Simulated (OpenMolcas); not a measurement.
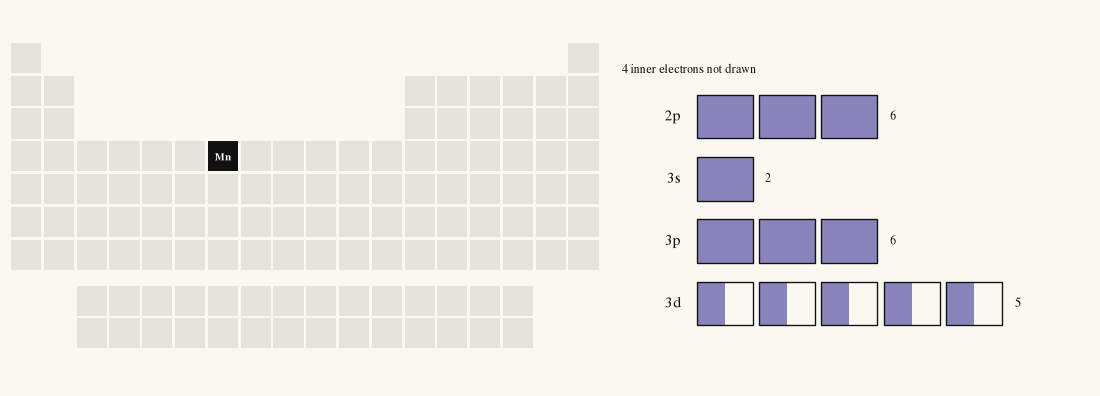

Left, the place of manganese in the periodic table; right, the outer shells of the leading configuration of the lowest level: a box for each of the 2l + 1 orbitals, shaded by the share of the shell that is filled, with the electron count at the right.

## Multiconfigurational calculation for Mn²⁺ (part 1 of 2)

- system: Mn²⁺, among 6 point charges of −2.2 e at 1.7 Å, octahedron (Oh), whose field is part of the energies.
- method: state-averaged CASSCF, active space 5 electrons in the shell 3d, basis ANO-RCC-VDZP, DKH2 scalar Hamiltonian, spin-orbit coupling by RASSI with atomic mean-field integrals (OpenMolcas)

**Input**
```
&GATEWAY
Coord
1

Mn 0.0 0.0 0.0
Basis=ANO-RCC-VDZP
Group=XYZ
NoMove
AngMom=0.0 0.0 0.0
AMFI
XField
3 Angstrom 0
1.700000 0.000000 0.000000 -2.200000
0.000000 1.700000 0.000000 -2.200000
0.000000 0.000000 1.700000 -2.200000
&SEWARD
&RASSCF
FileOrb=start.orb
Symmetry=1
Spin=6
nActEl=5 0 0
Inactive=3 6
Ras2=5 0
CIRoot=1 1 1
SDav=1
CIMx=300
Iter=120 100
PrWF=0.3
OrbListing=Nothing
MaxOrb=0
SupSym
1
10 4 5 6 7 8 11 12 13 14 15
0
>>> COPY $Project.JobIph JOB001
&RASSCF
FileOrb=start.orb
Symmetry=1
Spin=4
nActEl=5 0 0
Inactive=3 6
Ras2=5 0
CIRoot=24 24 1
SDav=24
CIMx=300
Iter=120 100
PrWF=0.3
OrbListing=Nothing
MaxOrb=0
SupSym
1
10 4 5 6 7 8 11 12 13 14 15
0
>>> COPY $Project.JobIph JOB002
&RASSCF
FileOrb=start.orb
Symmetry=1
Spin=2
nActEl=5 0 0
Inactive=3 6
Ras2=5 0
CIRoot=75 75 1
SDav=75
CIMx=300
Iter=120 100
PrWF=0.3
OrbListing=Nothing
MaxOrb=0
SupSym
1
10 4 5 6 7 8 11 12 13 14 15
0
>>> COPY $Project.JobIph JOB003
&RASSI
NrOfJobIphs=3 1 24 75
1
1 2 3 4 5 6 7 8 9 10 11 12 13 14 15 16 17 18 19 20 21 22 23 24
1 2 3 4 5 6 7 8 9 10 11 12 13 14 15 16 17 18 19 20 21 22 23 24 25 26 27
28 29 30 31 32 33 34 35 36 37 38 39 40 41 42 43 44 45 46 47 48 49 50 51
52 53 54 55 56 57 58 59 60 61 62 63 64 65 66 67 68 69 70 71 72 73 74 75
IphNames
JOB001
JOB002
JOB003
EJob
SpinOrbit
DIPRint=1.0
SOCoupling=1000.0
Subsets=2
Property=9
'ANGMOM' 1 'ANGMOM' 2 'ANGMOM' 3 'MLTPL  1' 1 'MLTPL  1' 2 'MLTPL  1' 3
'AMFI' 1 'AMFI' 2 'AMFI' 3
SOProperty=3
'ANGMOM' 1 'ANGMOM' 2 'ANGMOM' 3
```

The file start.orb holds starting orbitals from an earlier step. A driver script formed the levels outside the program, from RASSI's spin-orbit matrix and the active-space energies, averaged over the components of each term or state.

Run as:
```bash
OMP_NUM_THREADS=1 MOLCAS_MEM=1689 MOLCAS_PROJECT=a pymolcas a.inp > a.log  # once for each step of the input, in one work folder
```

**Log (extracts)**
```
--- SEWARD ---
Basis set label: MN.ANO-RCC...5S4P2D1F.

      Electronic valence basis set:
      ------------------
      Associated Effective Charge  25.000000 au
      Associated Actual Charge     25.000000 au
      Nuclear Model: Point charge

      Shell  nPrim  nBasis  Cartesian Spherical Contaminant
         s      21       5        X
         p      15       4        X
         d      10       2                 X
         f       6       1                 X
                  Relativistic Douglas-Kroll-Hess integrals:
                    - DKH order of Hamiltonian: 2
                    - DKH order of Properties : 0
                  Atomic mean-field integrals
--- RASSCF ---
Wave function specifications:
      -----------------------------

      Number of closed shell electrons          18
      Number of electrons in active shells       5
      Max number of holes in RAS1 space          0
      Max nr of electrons in RAS3 space          0
      Number of inactive orbitals                9
      Number of active orbitals                  5
      Number of secondary orbitals              20
      Spin quantum number                      2.5
      State symmetry                             1
Orbital specifications:
      -----------------------

      Symmetry species                           1   2
                                                ag  au
      Frozen orbitals                            0   0
      Inactive orbitals                          3   6
      Active orbitals                            5   0
      RAS1 orbitals                              0   0
      RAS2 orbitals                              5   0
      RAS3 orbitals                              0   0
      Secondary orbitals                         7  13
      Deleted orbitals                           0   0
      Number of basis functions                 15  19
      Number of CSFs                             1
      Number of root(s) required                 1
      Iter CI   SX   CI       RASSCF       Energy    max ROT     max BLB   max BLB  Level Ln srch  Step   QN
          iter iter root      energy       change     param      element    value   shift minimum  type update
 Nr of preliminary CI iterations:   1
      Total energies have been shifted. Add                -1000.00 au
        1   1    6    1  -164.83458293    0.00E+00  -1.08E-01*   6  13 1  1.33E-01*  0.00   0.00    SX    NO
        2   1    7    1  -164.85682657   -2.22E-02*  6.14E-02    6  12 2  8.66E-02*  0.00   0.00    SX    NO
        3   1    7    1  -164.85825615   -1.43E-03* -4.41E-02    5  11 2 -8.55E-02*  0.00   0.00    SX    NO
        4   1    7    1  -164.85944120   -1.19E-03*  4.44E-02    4  10 2  7.88E-02*  0.00   0.00    SX    NO
        5   1    7    1  -164.85964102   -2.00E-04* -2.01E-02    4  10 2 -7.53E-02*  0.00   0.51    LS   YES
        6   1    6    1  -164.86493212   -5.29E-03* -2.13E-03    4  10 2 -5.34E-03*  0.00   1.09    QN   YES
        7   1    4    1  -164.86497125   -3.91E-05*  1.22E-04    4  10 2  2.96E-04*  0.00   0.96    QN   YES
        8   1    4    1  -164.86497134   -9.18E-08* -1.66E-05    8  15 1  1.67E-05   0.00   1.06    QN   YES
        9   1    3    1  -164.86497134   -1.15E-09  -2.32E-06    4  10 2 -3.26E-06   0.00   1.11    QN   YES
      Convergence after  9 iterations
       10   1    3    1  -164.86497134   -2.00E-11  -2.32E-06    6  12 2 -5.56E-07   0.00   1.11    QN   YES
      Natural orbitals and occupation numbers for root  1
      sym 1:   1.000000   1.000000   1.000000   1.000000   1.000000
::    RASSCF root number  1 Total energy:  -1164.86497134
--- RASSCF ---
Wave function specifications:
      -----------------------------

      Number of closed shell electrons          18
      Number of electrons in active shells       5
      Max number of holes in RAS1 space          0
      Max nr of electrons in RAS3 space          0
      Number of inactive orbitals                9
      Number of active orbitals                  5
      Number of secondary orbitals              20
      Spin quantum number                      1.5
      State symmetry                             1
Orbital specifications:
      -----------------------

      Symmetry species                           1   2
                                                ag  au
      Frozen orbitals                            0   0
      Inactive orbitals                          3   6
      Active orbitals                            5   0
      RAS1 orbitals                              0   0
      RAS2 orbitals                              5   0
      RAS3 orbitals                              0   0
      Secondary orbitals                         7  13
      Deleted orbitals                           0   0
      Number of basis functions                 15  19
      Number of CSFs                            24
      Number of root(s) required                24
      Iter CI   SX   CI       RASSCF       Energy    max ROT     max BLB   max BLB  Level Ln srch  Step   QN
          iter iter root      energy       change     param      element    value   shift minimum  type update
 Nr of preliminary CI iterations:   1
      Total energies have been shifted. Add                -1000.00 au
        1   1    3    0  -164.68416472    0.00E+00   2.22E-02    8  15 1 -2.59E-02*  0.00   0.00    SX    NO
        2   1    6    0  -164.68487394   -7.09E-04* -1.72E-02    6  10 2 -3.53E-02*  0.00   0.00    SX    NO
        3   1    6    0  -164.68495436   -8.04E-05*  1.75E-02    6  10 2  2.91E-02*  0.00   0.00    SX    NO
        4   1    6    0  -164.68497486   -2.05E-05* -1.69E-02    6  10 2 -2.93E-02*  0.00   0.00    SX    NO
        5   1    6    0  -164.68503190   -5.70E-05*  8.03E-03    6  10 2  2.84E-02*  0.00   0.51    LS   YES
        6   1    5    0  -164.68577388   -7.42E-04*  2.57E-04    6  10 2  1.03E-03*  0.00   1.03    QN   YES
        7   1    4    0  -164.68577471   -8.30E-07*  3.12E-06    6  10 2  1.98E-05   0.00   1.01    QN   YES
        8   1    3    0  -164.68577471   -1.61E-10  -3.81E-07    6  10 2  1.11E-06   0.00   1.03    QN   YES
      Convergence after  8 iterations
        9   1    3    0  -164.68577471   -9.09E-13  -3.81E-07    4  11 1  8.03E-08   0.00   1.03    QN   YES
      Natural orbitals and occupation numbers for root  1
      sym 1:   1.946858   1.007025   0.986632   1.006638   0.052846
      Natural orbitals and occupation numbers for root  2
      sym 1:   1.022480   0.969074   0.067256   1.931818   1.009372
      Natural orbitals and occupation numbers for root  3
      sym 1:   0.976329   1.938245   0.061067   1.015231   1.009127
::    RASSCF root number  1 Total energy:  -1164.77158756
::    RASSCF root number  2 Total energy:  -1164.77158756
::    RASSCF root number  3 Total energy:  -1164.77158756
::    RASSCF root number  4 Total energy:  -1164.74445781
::    RASSCF root number  5 Total energy:  -1164.74445781
::    RASSCF root number  6 Total energy:  -1164.74445781
::    RASSCF root number  7 Total energy:  -1164.72604585
::    RASSCF root number  8 Total energy:  -1164.72604585
::    RASSCF root number  9 Total energy:  -1164.72387246
::    RASSCF root number 10 Total energy:  -1164.70952231
::    RASSCF root number 11 Total energy:  -1164.70952231
::    RASSCF root number 12 Total energy:  -1164.70952231
::    RASSCF root number 13 Total energy:  -1164.68675565
::    RASSCF root number 14 Total energy:  -1164.68675565
::    RASSCF root number 15 Total energy:  -1164.66760980
::    RASSCF root number 16 Total energy:  -1164.66760980
::    RASSCF root number 17 Total energy:  -1164.66760980
::    RASSCF root number 18 Total energy:  -1164.61907690
::    RASSCF root number 19 Total energy:  -1164.61907690
::    RASSCF root number 20 Total energy:  -1164.61907690
::    RASSCF root number 21 Total energy:  -1164.61342930
::    RASSCF root number 22 Total energy:  -1164.58630840
::    RASSCF root number 23 Total energy:  -1164.58630840
::    RASSCF root number 24 Total energy:  -1164.58630840
--- RASSCF ---
Wave function specifications:
      -----------------------------

      Number of closed shell electrons          18
      Number of electrons in active shells       5
      Max number of holes in RAS1 space          0
      Max nr of electrons in RAS3 space          0
      Number of inactive orbitals                9
      Number of active orbitals                  5
      Number of secondary orbitals              20
      Spin quantum number                      0.5
      State symmetry                             1
Orbital specifications:
      -----------------------

      Symmetry species                           1   2
                                                ag  au
      Frozen orbitals                            0   0
      Inactive orbitals                          3   6
      Active orbitals                            5   0
      RAS1 orbitals                              0   0
      RAS2 orbitals                              5   0
      RAS3 orbitals                              0   0
      Secondary orbitals                         7  13
      Deleted orbitals                           0   0
      Number of basis functions                 15  19
      Number of CSFs                            75
      Number of root(s) required                75
      Iter CI   SX   CI       RASSCF       Energy    max ROT     max BLB   max BLB  Level Ln srch  Step   QN
          iter iter root      energy       change     param      element    value   shift minimum  type update
 Nr of preliminary CI iterations:   1
      Total energies have been shifted. Add                -1000.00 au
        1   1    4    0  -164.57921468    0.00E+00  -1.30E-02    6  13 1 -1.56E-02*  0.00   0.00    SX    NO
        2   1    6    0  -164.57946164   -2.47E-04* -8.29E-03    6  10 2 -2.09E-02*  0.00   0.00    SX    NO
        3   1    6    0  -164.57947873   -1.71E-05* -8.48E-03    6  10 2  1.75E-02*  0.00   0.00    SX    NO
        4   1    6    0  -164.57948106   -2.33E-06* -8.33E-03    6  10 2 -1.79E-02*  0.00   0.00    SX    NO
        5   1    6    0  -164.57949148   -1.04E-05*  4.05E-03    6  10 2  1.76E-02*  0.00   0.50    LS   YES
        6   1    5    0  -164.57978122   -2.90E-04*  8.65E-05    6  10 2  3.82E-04*  0.00   1.02    QN   YES
        7   1    3    0  -164.57978135   -1.29E-07*  1.78E-06    6  10 2  2.86E-06   0.00   1.01    QN   YES
        8   1    2    0  -164.57978135   -1.50E-11   1.78E-07    3   9 1  3.76E-07   0.00   1.09    QN   YES
      Convergence after  8 iterations
        9   1    2    0  -164.57978135   -1.14E-12   1.78E-07    6   7 2  2.43E-08   0.00   1.09    QN   YES
      Natural orbitals and occupation numbers for root  1
      sym 1:   1.060446   1.897093   0.030598   0.113129   1.898733
      Natural orbitals and occupation numbers for root  2
      sym 1:   1.065930   1.893560   0.117788   0.029674   1.893049
      Natural orbitals and occupation numbers for root  3
      sym 1:   1.897592   1.895834   0.114331   0.030367   1.061876
::    RASSCF root number  1 Total energy:  -1164.74278856
::    RASSCF root number  2 Total energy:  -1164.74278856
::    RASSCF root number  3 Total energy:  -1164.74278856
::    RASSCF root number  4 Total energy:  -1164.71043385
::    RASSCF root number  5 Total energy:  -1164.70449140
::    RASSCF root number  6 Total energy:  -1164.70449140
::    RASSCF root number  7 Total energy:  -1164.70449140
::    RASSCF root number  8 Total energy:  -1164.70042978
::    RASSCF root number  9 Total energy:  -1164.70042978
::    RASSCF root number 10 Total energy:  -1164.70042978
::    RASSCF root number 11 Total energy:  -1164.69198619
::    RASSCF root number 12 Total energy:  -1164.69198619
::    RASSCF root number 13 Total energy:  -1164.66562869
::    RASSCF root number 14 Total energy:  -1164.66358528
::    RASSCF root number 15 Total energy:  -1164.66358528
::    RASSCF root number 16 Total energy:  -1164.66358528
::    RASSCF root number 17 Total energy:  -1164.66227079
::    RASSCF root number 18 Total energy:  -1164.66227079
::    RASSCF root number 19 Total energy:  -1164.65635897
::    RASSCF root number 20 Total energy:  -1164.65635897
::    RASSCF root number 21 Total energy:  -1164.65635897
::    RASSCF root number 22 Total energy:  -1164.63845340
::    RASSCF root number 23 Total energy:  -1164.63845340
::    RASSCF root number 24 Total energy:  -1164.63845340
::    RASSCF root number 25 Total energy:  -1164.62874174
::    RASSCF root number 26 Total energy:  -1164.62264966
::    RASSCF root number 27 Total energy:  -1164.62264966
::    RASSCF root number 28 Total energy:  -1164.62264966
::    RASSCF root number 29 Total energy:  -1164.62043941
::    RASSCF root number 30 Total energy:  -1164.62043941
```

(Continued in part 2.) Outcome of the run: converged.

The OpenMolcas run behind this took 41 s of wall time on one thread (processor not recorded).
